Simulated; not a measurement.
# BH₃O (triplet): wB97M-V, B2PLYP, RPA-PBE over a scan of the distance B1–H4 along a hydrogen transfer, cc-pVDZ

How well do these functionals follow the top wave-function level for BH₃O (triplet) over a scan of the distance B1–H4 along a hydrogen transfer?

The runs use an electronic-structure code, Gaussian basis; cc-pVDZ, all electrons in the functionals, frozen cores in the correlation of double hybrids and RPA.

Plan: wB97M-V, B2PLYP, RPA-PBE, at 1.110 Å; 1.194 Å; 1.241 Å; 1.288 Å; 1.336 Å; 1.383 Å; 1.431 Å; 1.478 Å; 1.526 Å.

17 further runs of the same task are left out: 9 for a known fault of the program, 2 for a mislabelled method, 5 that didn't finish, 1 set aside as unsound or not needed.

## (1) The geometry

The geometry derives from fragments relaxed apart (PBE0/def2-TZVP) and kept rigid, so it is no stationary point. A hydrogen atom is moved between rigid fragments.

5 atoms, charge 0, spin multiplicity 3.

Atoms are counted from 1 here; the program's logs count them from 0.

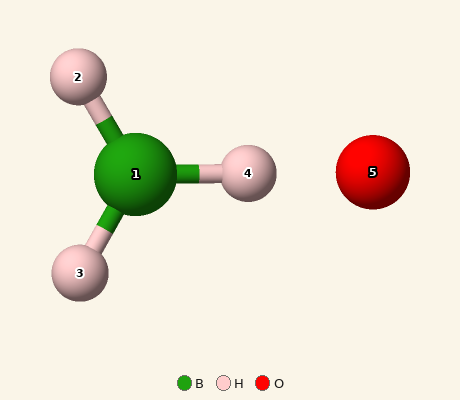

The structure; boron green, hydrogen pink, oxygen red; atoms are numbered from 1 in the order of the file.

No dispersion term is added; wB97M-V holds VV10 nonlocal correlation.

The geometry shown and the zero of energy belong to the point 1.194 Å. The yardstick, UCCSDT(Q), and other wave-function levels (R restricted, U unrestricted, valence and pair active spaces) come from earlier runs.

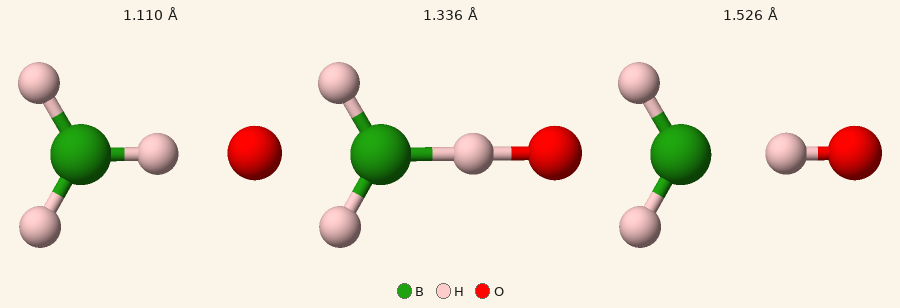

Three points of the scan; sticks are drawn by distance.

## (2) wB97M-V, 1.110 Å

Contents of in.yaml:

```yaml
crystal:
  periodic: [false, false, false]
  atoms:
    - {symbol: B, position_ang: [-1.346453, 0.000000, 0.000000]}
    - {symbol: H, position_ang: [-1.943186, 1.033571, 0.000000]}
    - {symbol: H, position_ang: [-1.943186, -1.033571, 0.000000]}
    - {symbol: H, position_ang: [-0.236453, 0.000000, 0.000000]}
    - {symbol: O, position_ang: [1.169547, 0.000000, 0.000000]}
basis:
  gaussian: {orbitals: cc-pVDZ}
magnetization: {spin_polarized: true, initial_magnetization: 2}
hamiltonian: {xc: {name: wB97M-V}}
output: {orbitals: {seedname: orbitals}}
```

Started as:

```console
> dft run in.yaml --threads 1 --pin off --events-out ev --progress --plain --max-ram 2393MiB
```

Output (excerpt; [...] marks lines left out):

```text
Functional definition: wB97M-V
  name "wB97M-V"
  cite "Mardirossian & Head-Gordon, J. Chem. Phys. 144, 214110 (2016) doi:10.1063/1.4952647"
  cite "Becke, J. Chem. Phys. 107, 8554 (1997) doi:10.1063/1.475007"
  cite "Vydrov & Van Voorhis, J. Chem. Phys. 133, 244103 (2010) doi:10.1063/1.3521275"
  # Of w^i u^j: cxij and so on, Table III.
[...]
  gx(w, u) = 1 - cx + cx01*u + cx10*w
  gss(w, u) = css00 + css04*u^4 + css10*w + css20*w^2 + css43*w^4*u^3
  gos(w, u) = cos00 + cos10*w + (cos20 + cos21*u)*w^2 + (cos60 + cos61*u)*w^6
[...]
      + integral(e_c_pw_mod_opposite_spin*gos(b97_w_opposite, b97_u_opposite)) + vv10(b, c)
463 factors; their error is unknown
131 factors; integrals over basis functions are off by at most 2.6e-5 eV
[...]
mean field -2764.65475042 eV, -101.5991881277 hartree, gradient 5.8e-7 eV, S^2 2.005192; 2 other end points of the search recorded, 0 dependent functions left out
reference -2764.65477943 eV, -101.5991891936 hartree; 9, 7 occupied and 34, 36 virtual orbitals, 463 factors
Total energy: -2764.65477943 eV, -101.5991891936 hartree
```

Run time: 7.5 s. Hardware: 1 thread of Arm Neoverse V2, shared host.

From the report: ⟨S²⟩ of the determinant 2.005 (pure triplet: 2.00).

## (3) wB97M-V, 1.194 Å

Contents of in.yaml:

```yaml
crystal:
  periodic: [false, false, false]
  atoms:
    - {symbol: B, position_ang: [-1.349272, 0.000000, 0.000000]}
    - {symbol: H, position_ang: [-1.946006, 1.033571, 0.000000]}
    - {symbol: H, position_ang: [-1.946006, -1.033571, 0.000000]}
    - {symbol: H, position_ang: [-0.155807, 0.000000, 0.000000]}
    - {symbol: O, position_ang: [1.166728, 0.000000, 0.000000]}
basis:
  gaussian: {orbitals: cc-pVDZ}
magnetization: {spin_polarized: true, initial_magnetization: 2}
hamiltonian: {xc: {name: wB97M-V}}
output: {forces: true, orbitals: {seedname: orbitals}}
```

Same command.

Output:

```text
Functional definition: wB97M-V
  name "wB97M-V"
  cite "Mardirossian & Head-Gordon, J. Chem. Phys. 144, 214110 (2016) doi:10.1063/1.4952647"
  cite "Becke, J. Chem. Phys. 107, 8554 (1997) doi:10.1063/1.475007"
  cite "Vydrov & Van Voorhis, J. Chem. Phys. 133, 244103 (2010) doi:10.1063/1.3521275"
  # Of w^i u^j: cxij and so on, Table III.
  parameter omega = 0.3/bohr
  parameter cx = 0.15
  parameter cx01 = 1.007
  parameter cx10 = 0.259
  parameter css00 = 0.443
  parameter css04 = -1.437
  parameter css10 = -4.535
  parameter css20 = -3.390
  parameter css43 = 4.278
  parameter cos00 = 1.000
  parameter cos10 = 1.358
  parameter cos20 = 2.924
  parameter cos21 = -8.812
  parameter cos60 = -1.390
  parameter cos61 = 9.142
  parameter b = 6.0
  parameter c = 0.01
  gx(w, u) = 1 - cx + cx01*u + cx10*w
  gss(w, u) = css00 + css04*u^4 + css10*w + css20*w^2 + css43*w^4*u^3
  gos(w, u) = cos00 + cos10*w + (cos20 + cos21*u)*w^2 + (cos60 + cos61*u)*w^6
  exchange = spin_sum(e_x_unif_sr(omega)*gx(b97_w, b97_u_x)) + cx*exact_x_sr(omega) + exact_x_lr(omega)
  correlation = spin_sum(e_c_pw_mod_same_spin*gss(b97_w, b97_u_same))
      + integral(e_c_pw_mod_opposite_spin*gos(b97_w_opposite, b97_u_opposite)) + vv10(b, c)
388 factors; integrals over basis functions are off by at most 1.2e-3 eV
131 factors; integrals over basis functions are off by at most 2.6e-5 eV
mean field evaluation 1: about -2763.9175 eV, gradient 1.1e1 eV
mean field evaluation 2: about -2764.3464 eV, gradient 9.9e0 eV
mean field evaluation 4: about -2764.7611 eV, gradient 4.5e-1 eV
mean field evaluation 8: about -2764.7679 eV, gradient 5.1e-2 eV
mean field evaluation 16: about -2764.7679 eV, gradient 3.4e-5 eV
mean field evaluation 32: about -2764.7679 eV, gradient 6.7e-6 eV
mean field -2764.76793047 eV, -101.6033474177 hartree, gradient 6.7e-6 eV, S^2 2.006231; 2 other end points of the search recorded, 0 dependent functions left out
the calculation of the forces begins
reference -2764.76795961 eV, -101.6033484887 hartree; 9, 7 occupied and 34, 36 virtual orbitals, 388 factors
Total energy: -2764.76795961 eV, -101.6033484887 hartree
Atom 0 at    -1.349272     0.000000     0.000000 Å, force    -1.984879    -0.000000     0.000000 eV/Å
Atom 1 at    -1.946006     1.033571     0.000000 Å, force     0.046406     0.211923     0.000000 eV/Å
Atom 2 at    -1.946006    -1.033571     0.000000 Å, force     0.046406    -0.211923     0.000000 eV/Å
Atom 3 at    -0.155807     0.000000     0.000000 Å, force     0.519319     0.000000    -0.000000 eV/Å
Atom 4 at     1.166728     0.000000     0.000000 Å, force     1.372748     0.000000    -0.000000 eV/Å
Dipole moment:    -0.225254     0.000000    -0.000000 e Å
```

Run time: 8 s. Hardware: 1 thread of Arm Neoverse V2, shared host.

From the report: ⟨S²⟩ of the determinant 2.006 (pure triplet: 2.00).

## (4) wB97M-V, 1.241 Å

Contents of in.yaml:

```yaml
crystal:
  periodic: [false, false, false]
  atoms:
    - {symbol: B, position_ang: [-1.350878, 0.000000, 0.000000]}
    - {symbol: H, position_ang: [-1.947612, 1.033571, 0.000000]}
    - {symbol: H, position_ang: [-1.947612, -1.033571, 0.000000]}
    - {symbol: H, position_ang: [-0.109878, 0.000000, 0.000000]}
    - {symbol: O, position_ang: [1.165122, 0.000000, 0.000000]}
basis:
  gaussian: {orbitals: cc-pVDZ}
magnetization: {spin_polarized: true, initial_magnetization: 2}
hamiltonian: {xc: {name: wB97M-V}}
output: {forces: true, orbitals: {seedname: orbitals}}
```

The command is unchanged.

Output:

```text
Functional definition: wB97M-V
  name "wB97M-V"
  cite "Mardirossian & Head-Gordon, J. Chem. Phys. 144, 214110 (2016) doi:10.1063/1.4952647"
  cite "Becke, J. Chem. Phys. 107, 8554 (1997) doi:10.1063/1.475007"
  cite "Vydrov & Van Voorhis, J. Chem. Phys. 133, 244103 (2010) doi:10.1063/1.3521275"
  # Of w^i u^j: cxij and so on, Table III.
  parameter omega = 0.3/bohr
  parameter cx = 0.15
  parameter cx01 = 1.007
  parameter cx10 = 0.259
  parameter css00 = 0.443
  parameter css04 = -1.437
  parameter css10 = -4.535
  parameter css20 = -3.390
  parameter css43 = 4.278
  parameter cos00 = 1.000
  parameter cos10 = 1.358
  parameter cos20 = 2.924
  parameter cos21 = -8.812
  parameter cos60 = -1.390
  parameter cos61 = 9.142
  parameter b = 6.0
  parameter c = 0.01
  gx(w, u) = 1 - cx + cx01*u + cx10*w
  gss(w, u) = css00 + css04*u^4 + css10*w + css20*w^2 + css43*w^4*u^3
  gos(w, u) = cos00 + cos10*w + (cos20 + cos21*u)*w^2 + (cos60 + cos61*u)*w^6
  exchange = spin_sum(e_x_unif_sr(omega)*gx(b97_w, b97_u_x)) + cx*exact_x_sr(omega) + exact_x_lr(omega)
  correlation = spin_sum(e_c_pw_mod_same_spin*gss(b97_w, b97_u_same))
      + integral(e_c_pw_mod_opposite_spin*gos(b97_w_opposite, b97_u_opposite)) + vv10(b, c)
388 factors; integrals over basis functions are off by at most 1.2e-3 eV
131 factors; integrals over basis functions are off by at most 2.6e-5 eV
mean field evaluation 1: about -2763.8803 eV, gradient 1.2e1 eV
mean field evaluation 2: about -2764.2802 eV, gradient 1.1e1 eV
mean field evaluation 4: about -2764.7724 eV, gradient 4.3e-1 eV
mean field evaluation 8: about -2764.7789 eV, gradient 5.3e-2 eV
mean field evaluation 16: about -2764.7789 eV, gradient 3.6e-5 eV
mean field -2764.77891684 eV, -101.6037511594 hartree, gradient 8.2e-6 eV, S^2 2.006803; 1 other end points of the search recorded, 0 dependent functions left out
the calculation of the forces begins
reference -2764.77894607 eV, -101.6037522334 hartree; 9, 7 occupied and 34, 36 virtual orbitals, 388 factors
Total energy: -2764.77894607 eV, -101.6037522334 hartree
Atom 0 at    -1.350878     0.000000     0.000000 Å, force    -1.399671     0.000000     0.000000 eV/Å
Atom 1 at    -1.947612     1.033571     0.000000 Å, force     0.081094     0.231601     0.000000 eV/Å
Atom 2 at    -1.947612    -1.033571     0.000000 Å, force     0.081094    -0.231601    -0.000000 eV/Å
Atom 3 at    -0.109878     0.000000     0.000000 Å, force     0.003033    -0.000000    -0.000000 eV/Å
Atom 4 at     1.165122     0.000000     0.000000 Å, force     1.234450     0.000000     0.000000 eV/Å
Dipole moment:    -0.261687    -0.000000     0.000000 e Å
```

It took 8 s on 1 thread of Arm Neoverse V2, shared host.

From the report: ⟨S²⟩ of the determinant 2.007 (pure triplet: 2.00).

From 1.194 Å: -0.011 eV.

## (5) wB97M-V, 1.288 Å

Contents of in.yaml:

```yaml
crystal:
  periodic: [false, false, false]
  atoms:
    - {symbol: B, position_ang: [-1.352466, 0.000000, 0.000000]}
    - {symbol: H, position_ang: [-1.949200, 1.033571, 0.000000]}
    - {symbol: H, position_ang: [-1.949200, -1.033571, 0.000000]}
    - {symbol: H, position_ang: [-0.064466, 0.000000, 0.000000]}
    - {symbol: O, position_ang: [1.163534, 0.000000, 0.000000]}
basis:
  gaussian: {orbitals: cc-pVDZ}
magnetization: {spin_polarized: true, initial_magnetization: 2}
hamiltonian: {xc: {name: wB97M-V}}
output: {forces: true, orbitals: {seedname: orbitals}}
```

Same command.

Output:

```text
Functional definition: wB97M-V
  name "wB97M-V"
  cite "Mardirossian & Head-Gordon, J. Chem. Phys. 144, 214110 (2016) doi:10.1063/1.4952647"
  cite "Becke, J. Chem. Phys. 107, 8554 (1997) doi:10.1063/1.475007"
  cite "Vydrov & Van Voorhis, J. Chem. Phys. 133, 244103 (2010) doi:10.1063/1.3521275"
  # Of w^i u^j: cxij and so on, Table III.
  parameter omega = 0.3/bohr
  parameter cx = 0.15
  parameter cx01 = 1.007
  parameter cx10 = 0.259
  parameter css00 = 0.443
  parameter css04 = -1.437
  parameter css10 = -4.535
  parameter css20 = -3.390
  parameter css43 = 4.278
  parameter cos00 = 1.000
  parameter cos10 = 1.358
  parameter cos20 = 2.924
  parameter cos21 = -8.812
  parameter cos60 = -1.390
  parameter cos61 = 9.142
  parameter b = 6.0
  parameter c = 0.01
  gx(w, u) = 1 - cx + cx01*u + cx10*w
  gss(w, u) = css00 + css04*u^4 + css10*w + css20*w^2 + css43*w^4*u^3
  gos(w, u) = cos00 + cos10*w + (cos20 + cos21*u)*w^2 + (cos60 + cos61*u)*w^6
  exchange = spin_sum(e_x_unif_sr(omega)*gx(b97_w, b97_u_x)) + cx*exact_x_sr(omega) + exact_x_lr(omega)
  correlation = spin_sum(e_c_pw_mod_same_spin*gss(b97_w, b97_u_same))
      + integral(e_c_pw_mod_opposite_spin*gos(b97_w_opposite, b97_u_opposite)) + vv10(b, c)
388 factors; integrals over basis functions are off by at most 1.2e-3 eV
131 factors; integrals over basis functions are off by at most 2.6e-5 eV
mean field evaluation 1: about -2763.8321 eV, gradient 1.2e1 eV
mean field evaluation 2: about -2764.2042 eV, gradient 1.2e1 eV
mean field evaluation 4: about -2764.7675 eV, gradient 4.0e-1 eV
mean field evaluation 8: about -2764.7733 eV, gradient 5.4e-2 eV
mean field evaluation 16: about -2764.7734 eV, gradient 3.8e-5 eV
mean field -2764.77336507 eV, -101.6035471355 hartree, gradient 9.2e-6 eV, S^2 2.007198; 1 other end points of the search recorded, 0 dependent functions left out
the calculation of the forces begins
reference -2764.77339437 eV, -101.6035482124 hartree; 9, 7 occupied and 34, 36 virtual orbitals, 388 factors
Total energy: -2764.77339437 eV, -101.6035482124 hartree
Atom 0 at    -1.352466     0.000000     0.000000 Å, force    -1.097044    -0.000000     0.000000 eV/Å
Atom 1 at    -1.949200     1.033571     0.000000 Å, force     0.113178     0.252646    -0.000000 eV/Å
Atom 2 at    -1.949200    -1.033571     0.000000 Å, force     0.113178    -0.252646    -0.000000 eV/Å
Atom 3 at    -0.064466     0.000000     0.000000 Å, force    -0.195291     0.000000    -0.000000 eV/Å
Atom 4 at     1.163534     0.000000     0.000000 Å, force     1.065978    -0.000000    -0.000000 eV/Å
Dipole moment:    -0.295741    -0.000000    -0.000000 e Å
```

Run time: 8 s. Hardware: 1 thread of Arm Neoverse V2, shared host.

From the report: ⟨S²⟩ of the determinant 2.007 (pure triplet: 2.00).

From 1.194 Å: -0.005 eV.

## (6) wB97M-V, 1.336 Å

Contents of in.yaml:

```yaml
crystal:
  periodic: [false, false, false]
  atoms:
    - {symbol: B, position_ang: [-1.354088, 0.000000, 0.000000]}
    - {symbol: H, position_ang: [-1.950821, 1.033571, 0.000000]}
    - {symbol: H, position_ang: [-1.950821, -1.033571, 0.000000]}
    - {symbol: H, position_ang: [-0.018088, 0.000000, 0.000000]}
    - {symbol: O, position_ang: [1.161912, 0.000000, 0.000000]}
basis:
  gaussian: {orbitals: cc-pVDZ}
magnetization: {spin_polarized: true, initial_magnetization: 2}
hamiltonian: {xc: {name: wB97M-V}}
output: {orbitals: {seedname: orbitals}}
```

The command is unchanged.

Output (excerpt; [...] marks lines left out):

```text
Functional definition: wB97M-V
  name "wB97M-V"
  cite "Mardirossian & Head-Gordon, J. Chem. Phys. 144, 214110 (2016) doi:10.1063/1.4952647"
  cite "Becke, J. Chem. Phys. 107, 8554 (1997) doi:10.1063/1.475007"
  cite "Vydrov & Van Voorhis, J. Chem. Phys. 133, 244103 (2010) doi:10.1063/1.3521275"
  # Of w^i u^j: cxij and so on, Table III.
[...]
  gx(w, u) = 1 - cx + cx01*u + cx10*w
[...]
      + integral(e_c_pw_mod_opposite_spin*gos(b97_w_opposite, b97_u_opposite)) + vv10(b, c)
463 factors; their error is unknown
131 factors; integrals over basis functions are off by at most 2.6e-5 eV
[...]
mean field -2764.76347921 eV, -101.6031838371 hartree, gradient 6.4e-6 eV, S^2 2.007282; 1 other end points of the search recorded, 0 dependent functions left out
reference -2764.76350858 eV, -101.6031849165 hartree; 9, 7 occupied and 34, 36 virtual orbitals, 463 factors
Total energy: -2764.76350858 eV, -101.6031849165 hartree
```

It took 7.5 s on 1 thread of Arm Neoverse V2, shared host.

From the report: ⟨S²⟩ of the determinant 2.007 (pure triplet: 2.00).

From 1.194 Å: +0.004 eV.

## (7) wB97M-V, 1.383 Å

Contents of in.yaml:

```yaml
crystal:
  periodic: [false, false, false]
  atoms:
    - {symbol: B, position_ang: [-1.355676, 0.000000, 0.000000]}
    - {symbol: H, position_ang: [-1.952409, 1.033571, 0.000000]}
    - {symbol: H, position_ang: [-1.952409, -1.033571, 0.000000]}
    - {symbol: H, position_ang: [0.027324, 0.000000, 0.000000]}
    - {symbol: O, position_ang: [1.160324, 0.000000, 0.000000]}
basis:
  gaussian: {orbitals: cc-pVDZ}
magnetization: {spin_polarized: true, initial_magnetization: 2}
hamiltonian: {xc: {name: wB97M-V}}
output: {forces: true, orbitals: {seedname: orbitals}}
```

Launched as before.

Output:

```text
Functional definition: wB97M-V
  name "wB97M-V"
  cite "Mardirossian & Head-Gordon, J. Chem. Phys. 144, 214110 (2016) doi:10.1063/1.4952647"
  cite "Becke, J. Chem. Phys. 107, 8554 (1997) doi:10.1063/1.475007"
  cite "Vydrov & Van Voorhis, J. Chem. Phys. 133, 244103 (2010) doi:10.1063/1.3521275"
  # Of w^i u^j: cxij and so on, Table III.
  parameter omega = 0.3/bohr
  parameter cx = 0.15
  parameter cx01 = 1.007
  parameter cx10 = 0.259
  parameter css00 = 0.443
  parameter css04 = -1.437
  parameter css10 = -4.535
  parameter css20 = -3.390
  parameter css43 = 4.278
  parameter cos00 = 1.000
  parameter cos10 = 1.358
  parameter cos20 = 2.924
  parameter cos21 = -8.812
  parameter cos60 = -1.390
  parameter cos61 = 9.142
  parameter b = 6.0
  parameter c = 0.01
  gx(w, u) = 1 - cx + cx01*u + cx10*w
  gss(w, u) = css00 + css04*u^4 + css10*w + css20*w^2 + css43*w^4*u^3
  gos(w, u) = cos00 + cos10*w + (cos20 + cos21*u)*w^2 + (cos60 + cos61*u)*w^6
  exchange = spin_sum(e_x_unif_sr(omega)*gx(b97_w, b97_u_x)) + cx*exact_x_sr(omega) + exact_x_lr(omega)
  correlation = spin_sum(e_c_pw_mod_same_spin*gss(b97_w, b97_u_same))
      + integral(e_c_pw_mod_opposite_spin*gos(b97_w_opposite, b97_u_opposite)) + vv10(b, c)
388 factors; integrals over basis functions are off by at most 1.2e-3 eV
131 factors; integrals over basis functions are off by at most 2.6e-5 eV
mean field evaluation 1: about -2763.7196 eV, gradient 1.4e1 eV
mean field evaluation 2: about -2764.0729 eV, gradient 1.3e1 eV
mean field evaluation 4: about -2764.7523 eV, gradient 3.1e-1 eV
mean field evaluation 8: about -2764.7561 eV, gradient 9.4e-3 eV
mean field evaluation 16: about -2764.7561 eV, gradient 3.9e-5 eV
mean field -2764.75613512 eV, -101.6029139467 hartree, gradient 8.9e-6 eV, S^2 2.006977; 1 other end points of the search recorded, 0 dependent functions left out
the calculation of the forces begins
reference -2764.75616454 eV, -101.6029150279 hartree; 9, 7 occupied and 34, 36 virtual orbitals, 388 factors
Total energy: -2764.75616454 eV, -101.6029150279 hartree
Atom 0 at    -1.355676     0.000000     0.000000 Å, force    -1.074591    -0.000000     0.000000 eV/Å
Atom 1 at    -1.952409     1.033571     0.000000 Å, force     0.165144     0.297678    -0.000000 eV/Å
Atom 2 at    -1.952409    -1.033571     0.000000 Å, force     0.165144    -0.297678    -0.000000 eV/Å
Atom 3 at     0.027324     0.000000     0.000000 Å, force    -0.133710    -0.000000     0.000000 eV/Å
Atom 4 at     1.160324     0.000000     0.000000 Å, force     0.878013     0.000000    -0.000000 eV/Å
Dipole moment:    -0.351074    -0.000000     0.000000 e Å
```

Wall time 7.5 s (1 thread of Arm Neoverse V2, shared host).

From the report: ⟨S²⟩ of the determinant 2.007 (pure triplet: 2.00).

From 1.194 Å: +0.012 eV.

## (8) wB97M-V, 1.431 Å

Contents of in.yaml:

```yaml
crystal:
  periodic: [false, false, false]
  atoms:
    - {symbol: B, position_ang: [-1.357297, 0.000000, 0.000000]}
    - {symbol: H, position_ang: [-1.954031, 1.033571, 0.000000]}
    - {symbol: H, position_ang: [-1.954031, -1.033571, 0.000000]}
    - {symbol: H, position_ang: [0.073703, 0.000000, 0.000000]}
    - {symbol: O, position_ang: [1.158703, 0.000000, 0.000000]}
basis:
  gaussian: {orbitals: cc-pVDZ}
magnetization: {spin_polarized: true, initial_magnetization: 2}
hamiltonian: {xc: {name: wB97M-V}}
output: {orbitals: {seedname: orbitals}}
```

The command is unchanged.

Output (excerpt; [...] marks lines left out):

```text
Functional definition: wB97M-V
  name "wB97M-V"
  cite "Mardirossian & Head-Gordon, J. Chem. Phys. 144, 214110 (2016) doi:10.1063/1.4952647"
  cite "Becke, J. Chem. Phys. 107, 8554 (1997) doi:10.1063/1.475007"
  cite "Vydrov & Van Voorhis, J. Chem. Phys. 133, 244103 (2010) doi:10.1063/1.3521275"
  # Of w^i u^j: cxij and so on, Table III.
[...]
  gx(w, u) = 1 - cx + cx01*u + cx10*w
[...]
      + integral(e_c_pw_mod_opposite_spin*gos(b97_w_opposite, b97_u_opposite)) + vv10(b, c)
463 factors; their error is unknown
131 factors; integrals over basis functions are off by at most 2.5e-5 eV
[...]
mean field -2764.74851732 eV, -101.6026339977 hartree, gradient 5.9e-6 eV, S^2 2.006318; 1 other end points of the search recorded, 0 dependent functions left out
reference -2764.74854678 eV, -101.6026350802 hartree; 9, 7 occupied and 34, 36 virtual orbitals, 463 factors
Total energy: -2764.74854678 eV, -101.6026350802 hartree
```

It took 8 s on 1 thread of Arm Neoverse V2, shared host.

From the report: ⟨S²⟩ of the determinant 2.006 (pure triplet: 2.00).

From 1.194 Å: +0.019 eV.

[end of part 1 of 3]
